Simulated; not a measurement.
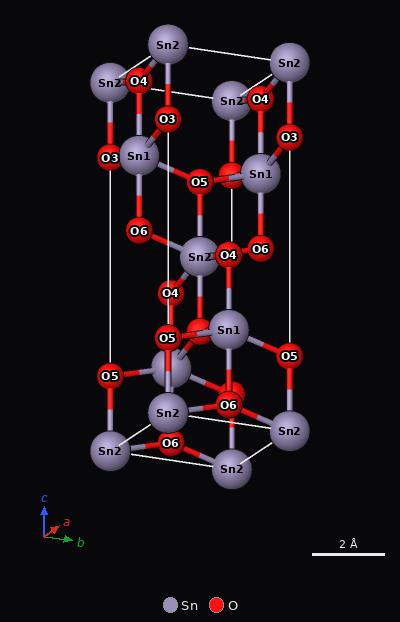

**Figure 1.** The structure of run 1 (ball-and-stick view of the cell 2 times as large as that of the calculation, set on its symmetry axes, seen at an oblique angle; atoms are numbered from 1 in the order of the input). An atom can appear more than once, as a periodic image. Near neighbours in the periodic cell (some may lie outside the picture): Sn has 6 O at 1.94 to 2.19 Å; O has 3 Sn at 1.94 to 2.19 Å.

# SnO$_{2}$: one change and its effect

System: SnO$_{2}$ (6 atoms in the cell).
Method of run 1: DFT PBEsol, scalar-relativistic, plane waves, PAW, PAW set soft_1, no spin polarisation.

The structure derives from a Materials Project entry. Text and figures count atoms from 1; the logs count them from 0 in places.

**Input, run 1**
```yaml
crystal:
  lattice:
    - [-1.8734047351, 1.8734047351, 5.4014005323]
    - [1.8734047351, -1.8734047351, 5.4014005323]
    - [1.8734047351, 1.8734047351, -5.4014005323]
  atoms:
    - { symbol: Sn, position: [0.75, 0.25, 0.5] }
    - { symbol: Sn, position: [0.0, 0.0, 0.0] }
    - { symbol: O, position: [0.7971321225, 0.7971321225, 0.0] }
    - { symbol: O, position: [0.9528678775, 0.4528678775, 0.5] }
    - { symbol: O, position: [0.2028678775, 0.2028678775, 0.0] }
    - { symbol: O, position: [0.5471321225, 0.0471321225, 0.5] }
basis:
  ecutwfc: 520.0
kpoints:
  mp_grid: { grid: [10, 10, 10] }
hamiltonian:
  xc: pbesol
  pseudopotentials: { kind: paw, paw: { folder: soft_1 } }
scf:
  occupations: { method: gaussian, width: 0.05 }
output:
  forces: true
  stress: true
  eigenvalues: true
relax:
  adjacent_minimum: "off"
  f_tol: 0.01
  max_steps: 30
```

Launched with:
```bash
dft run input.yaml --threads 2 --pin off --max-ram 4096MiB --backend cpu --events-out ev --progress --plain --runs-dir out
```

Hardware: 2 threads of Arm Neoverse N1, 98 GiB of memory available, shared host.

**Output, shortened to warnings, some set-up lines, iterations and results (run 1)**
```
Warning: [file] the record states the generating functional pbe (its physics header spells it `PBE`), which answers neither for hamiltonian.xc's functional nor for the pbesol family's — results may be inconsistent (PPs are generated against a specific XC)
Warning: [file] the record states the generating functional pbe (its physics header spells it `PBE`), which answers neither for hamiltonian.xc's functional nor for the pbesol family's — results may be inconsistent (PPs are generated against a specific XC)
Warning: output.stress: scf.convergence.dr2_threshold = 1e-7 eV (the SCF's general default) is looser than the 6e-10 eV advised for a printed stress (1e-10 eV for each atom of the cell: 6). What an SCF threshold leaves in a stress goes as its square root, and in the free energy as the threshold itself, and one threshold admits the most on a small cell: of the crystals measured, under no hybrid …
Basis set: ecut = 520 eV, 2025 PW (Γ), FFT grids on a1+a3, a2+a3, a3, exchange–correlation on 60×60×90 points (8 copies of the dense FFT grid, shifted against one another)
Symmetry: 16 space group operations
k-points: 102 of 1000
Initial density: superposition of atomic densities (chi_scale 0.1, normalization cell, long waves kept (reshape's long-wave potential 0.00 eV rms))
[...]
SCF iter   1: F=—  HF=-14142.956943 eV  |F-HF|=—  |Δ(HF+E_count)|=         —  Δρ=7.76e-2  dr2=3.92e0  ethr=3.10e-3  ⟨swp⟩=6.2  Hψ=15209  notcnv=0  defer=2
SCF iter   2: F=—  HF=-14142.095728 eV  |F-HF|=—  |Δ(HF+E_count)|=   8.61e-1  Δρ=3.51e-2  dr2=5.46e-1  ethr=3.10e-3  ⟨swp⟩=2.3  Hψ=6165  notcnv=0  defer=169
SCF iter   3: F=—  HF=-14142.013218 eV  |F-HF|=—  |Δ(HF+E_count)|=   8.25e-2  Δρ=1.24e-2  dr2=1.10e-1  ethr=1.05e-3  ⟨swp⟩=3.0  Hψ=4740  notcnv=0  defer=169
SCF iter   4: F=—  HF=-14142.003448 eV  |F-HF|=—  |Δ(HF+E_count)|=   9.77e-3  Δρ=2.13e-3  dr2=4.62e-3  ethr=2.12e-4  ⟨swp⟩=2.7  Hψ=4829  notcnv=0  defer=169
SCF iter   5: F=—  HF=-14142.006605 eV  |F-HF|=—  |Δ(HF+E_count)|=   3.16e-3  Δρ=8.86e-4  dr2=6.01e-4  ethr=8.88e-6  ⟨swp⟩=2.6  Hψ=5561  notcnv=0  defer=169
[... 22 lines ...]
relax step   4: F+E_penalty+E_count = -14142.15786176 eV  Δ(F+E_penalty+E_count) = -1.932e-4 eV  max|allowed force component| = 9.421e-4 eV/Å  Δτ_max = 0.0024 Å  (4 SCF …
SCF iter   1: F=—  HF=-14142.157861 eV  |F-HF|=—  |Δ(HF+E_count)|=         —  Δρ=9.65e-6  dr2=2.86e-8  ethr=5.50e-11  ⟨swp⟩=1.0  Hψ=8976  notcnv=0
SCF iter   2: F=-14142.157862 eV  HF=-14142.157862 eV  |F-HF|=5.10e-9  |Δ(HF+E_count)|=   5.68e-7  Δρ=4.92e-6  dr2=8.78e-9  ethr=5.50e-11  ⟨swp⟩=3.8  Hψ=8729  notcnv=0
SCF 5 converged in 2 iterations: F = -14142.157862 eV  dr2 = 8.78e-9
relax step   5: F+E_penalty+E_count = -14142.15786176 eV  Δ(F+E_penalty+E_count) = -2.450e-9 eV  max|allowed force component| = 9.178e-4 eV/Å  Δτ_max = 0.0000 Å  (2 SCF …
SCF converged after 2 iterations
Free energy (F): -14142.157862 eV
Harris-Foulkes:  -14142.157862 eV  (|F-HF|=5.10e-9)
Internal energy: -14142.157862 eV  (E = F + TS)
E sigma→0 (E₀):  -14142.157862 eV
Fermi energy:    9.179693 eV
--- Per-component energies (eV) ---
  E_band       = -165.118813
  E_kinetic    = 1026.851272
  E_local      = -3705.141561  (includes V_loc(G=0)·N_el)
  E_nonlocal   = 509.426328
  E_hartree    = 1682.719810
  E_xc         = -532.734441
  E_vxc        = -525.260885  (∫ρ·V_xc dr)
  E_paw        = -9232.190398  (= ΣΔE_a)
  E_vpaw       = -836.433903  (= ΣTr[D̂ρ^β])
  E_aug_tail   = 0.001013  (compensation charges beyond the density's cutoff)
  E_ewald      = -3891.800716
  E_core_change = 0.710831  (= ΣΔE_core)
  E_smearing   = -0.000000  (= −TS)
  E_closure    = -0.000000  (closes the sum)
  Σ components = -14142.157862   (vs F -14142.157862, Δ=0.00e0)
--- Forces (eV/Å), atoms counted from 1 ---
  atom   1  Sn    -0.00000000     0.00000000     0.00000000
  atom   2  Sn     0.00000000     0.00000000     0.00000000
  atom   3  O      0.00000000     0.00000000     0.00091779
  atom   4  O      0.00000000     0.00000000    -0.00091779
  atom   5  O      0.00000000    -0.00000000    -0.00091779
  atom   6  O      0.00000000    -0.00000000     0.00091779
  max |Σ_I F_I| component: 4.34e-18 eV/Å
--- Stress (GPa, compression-positive) ---
       24.502785       0.000000       0.000000
        0.000000      24.502785      -0.000000
       -0.000000      -0.000000       9.604783
  P = ⅓ Tr σ = 19.5368 GPa (195.368 kbar)
--- Relaxed structure (5 steps of the walk, 5 accepted, 0 SCFs on fresh bases) ---
  F+E_penalty+E_count = -14142.15786176 eV   max|allowed force component| = 9.178e-4 eV/Å
  atoms:
    - { symbol: Sn, position: [0.75, 0.25000000000000006, 0.5] }
    - { symbol: Sn, position: [5.352696538620805e-19, 5.352696538620805e-19, -6.856091852089429e-35] }
    - { symbol: O, position: [0.8035769016363891, 0.8035769016363891, 8.418895949673691e-35] }
    - { symbol: O, position: [0.9464230983636113, 0.4464230983636111, 0.5000000000000001] }
    - { symbol: O, position: [0.19642309836361105, 0.19642309836361105, -8.86397720230476e-35] }
    - { symbol: O, position: [0.553576901636389, 0.05357690163638899, 0.5] }
```

Run 2 used a changed input.

**The two runs side by side**

```csv
quantity,run 1,run 2
outcome,converged,converged
free energy per atom (eV),−2357.0263,−2329.9293
gap on the mesh (eV),2.21,2.18
pressure (GPa),19.54,14.08
largest force (eV/Å),0.001,0.001
SCF iterations,22,22
irreducible k-points,102,102
wall time (shared host),81 s,80 s
```

Which change of the input explains these differences?

The change (lines with − go, lines with + come):
```diff
-  xc: pbesol
+  xc: lda
```

The total energies belong to different methods, so their difference says nothing on which is more stable or more accurate. The pressure goes from 19.54 to 14.08 GPa. The functional changes from PBEsol to LDA. Along LDA, PBEsol, PBE and RPBE the binding weakens and the preferred volume grows, so the same cell is under more pressure with the later ones. The number of SCF iterations is the same.

**Output, shortened to warnings, some set-up lines, iterations and results (run 2)**
```
Warning: [file] the record states the generating functional pbe (its physics header spells it `PBE`), which answers neither for hamiltonian.xc's functional nor for the lda family's — results may be inconsistent (PPs are generated against a specific XC)
Warning: [file] the record states the generating functional pbe (its physics header spells it `PBE`), which answers neither for hamiltonian.xc's functional nor for the lda family's — results may be inconsistent (PPs are generated against a specific XC)
Warning: output.stress: scf.convergence.dr2_threshold = 1e-7 eV (the SCF's general default) is looser than the 6e-10 eV advised for a printed stress (1e-10 eV for each atom of the cell: 6). What an SCF threshold leaves in a stress goes as its square root, and in the free energy as the threshold itself, and one threshold admits the most on a small cell: of the crystals measured, under no hybrid …
Basis set: ecut = 520 eV, 2025 PW (Γ), FFT grids on a1+a3, a2+a3, a3
Symmetry: 16 space group operations
k-points: 102 of 1000
Initial density: superposition of atomic densities (chi_scale 0.1, normalization cell, long waves kept (reshape's long-wave potential 0.00 eV rms))
[...]
SCF iter   1: F=—  HF=-13980.509404 eV  |F-HF|=—  |Δ(HF+E_count)|=         —  Δρ=7.59e-2  dr2=3.78e0  ethr=3.10e-3  ⟨swp⟩=6.2  Hψ=15253  notcnv=0  defer=2
SCF iter   2: F=—  HF=-13979.576801 eV  |F-HF|=—  |Δ(HF+E_count)|=   9.33e-1  Δρ=3.38e-2  dr2=5.13e-1  ethr=3.10e-3  ⟨swp⟩=2.2  Hψ=6047  notcnv=0  defer=169
SCF iter   3: F=—  HF=-13979.444862 eV  |F-HF|=—  |Δ(HF+E_count)|=   1.32e-1  Δρ=1.21e-2  dr2=1.08e-1  ethr=9.86e-4  ⟨swp⟩=3.0  Hψ=5931  notcnv=0  defer=169
SCF iter   4: F=—  HF=-13979.415868 eV  |F-HF|=—  |Δ(HF+E_count)|=   2.90e-2  Δρ=2.10e-3  dr2=3.82e-3  ethr=2.08e-4  ⟨swp⟩=2.4  Hψ=4582  notcnv=0  defer=169
SCF iter   5: F=—  HF=-13979.416270 eV  |F-HF|=—  |Δ(HF+E_count)|=   4.02e-4  Δρ=7.54e-4  dr2=4.19e-4  ethr=7.34e-6  ⟨swp⟩=2.5  Hψ=5277  notcnv=0  defer=169
[... 22 lines ...]
relax step   4: F+E_penalty+E_count = -13979.57606974 eV  Δ(F+E_penalty+E_count) = -2.359e-4 eV  max|allowed force component| = 1.077e-3 eV/Å  Δτ_max = 0.0027 Å  (4 SCF …
SCF iter   1: F=—  HF=-13979.576070 eV  |F-HF|=—  |Δ(HF+E_count)|=         —  Δρ=1.02e-5  dr2=3.23e-8  ethr=6.21e-11  ⟨swp⟩=1.0  Hψ=8976  notcnv=0
SCF iter   2: F=-13979.576070 eV  HF=-13979.576070 eV  |F-HF|=3.71e-10  |Δ(HF+E_count)|=   3.23e-9  Δρ=5.12e-6  dr2=9.40e-9  ethr=6.21e-11  ⟨swp⟩=4.0  Hψ=8699  notcnv=0
SCF 5 converged in 2 iterations: F = -13979.576070 eV  dr2 = 9.40e-9
relax step   5: F+E_penalty+E_count = -13979.57606974 eV  Δ(F+E_penalty+E_count) = -2.157e-9 eV  max|allowed force component| = 1.052e-3 eV/Å  Δτ_max = 0.0000 Å  (2 SCF …
SCF converged after 2 iterations
Free energy (F): -13979.576070 eV
Harris-Foulkes:  -13979.576070 eV  (|F-HF|=3.71e-10)
Internal energy: -13979.576070 eV  (E = F + TS)
E sigma→0 (E₀):  -13979.576070 eV
Fermi energy:    8.899477 eV
--- Per-component energies (eV) ---
  E_band       = -176.511232
  E_kinetic    = 1025.163905
  E_local      = -3715.737690  (includes V_loc(G=0)·N_el)
  E_nonlocal   = 521.523769
  E_hartree    = 1681.154193
  E_xc         = -531.598385
  E_vxc        = -525.201385  (∫ρ·V_xc dr)
  E_paw        = -9070.136185  (= ΣΔE_a)
  E_vpaw       = -844.569674  (= ΣTr[D̂ρ^β])
  E_aug_tail   = 0.001016  (compensation charges beyond the density's cutoff)
  E_ewald      = -3891.184160
  E_core_change = 1.237468  (= ΣΔE_core)
  E_smearing   = -0.000000  (= −TS)
  E_closure    = 0.000000  (closes the sum)
  Σ components = -13979.576070   (vs F -13979.576070, Δ=0.00e0)
--- Forces (eV/Å), atoms counted from 1 ---
  atom   1  Sn    -0.00000000     0.00000000     0.00000000
  atom   2  Sn     0.00000000     0.00000000     0.00000000
  atom   3  O     -0.00000000    -0.00000000     0.00105228
  atom   4  O      0.00000000    -0.00000000    -0.00105228
  atom   5  O      0.00000000    -0.00000000    -0.00105228
  atom   6  O     -0.00000000     0.00000000     0.00105228
  max |Σ_I F_I| component: 1.73e-18 eV/Å
--- Stress (GPa, compression-positive) ---
       18.798042       0.000000       0.000000
        0.000000      18.798042      -0.000000
        0.000000       0.000000       4.644731
  P = ⅓ Tr σ = 14.0803 GPa (140.803 kbar)
--- Relaxed structure (5 steps of the walk, 5 accepted, 0 SCFs on fresh bases) ---
  F+E_penalty+E_count = -13979.57606974 eV   max|allowed force component| = 1.052e-3 eV/Å
  atoms:
    - { symbol: Sn, position: [0.75, 0.25000000000000006, 0.5] }
    - { symbol: Sn, position: [-3.211617923172484e-19, -3.211617923172484e-19, -1.046777562578925e-34] }
    - { symbol: O, position: [0.8038088287014892, 0.8038088287014892, 2.165838997765602e-34] }
    - { symbol: O, position: [0.9461911712985113, 0.44619117129851116, 0.5000000000000001] }
    - { symbol: O, position: [0.196191171298511, 0.196191171298511, -1.0628406453806478e-34] }
    - { symbol: O, position: [0.553808828701489, 0.05380882870148903, 0.5] }
```

For both runs: Warnings: the PAW datasets were made with another functional; the SCF threshold is looser than advised for the printed stress.
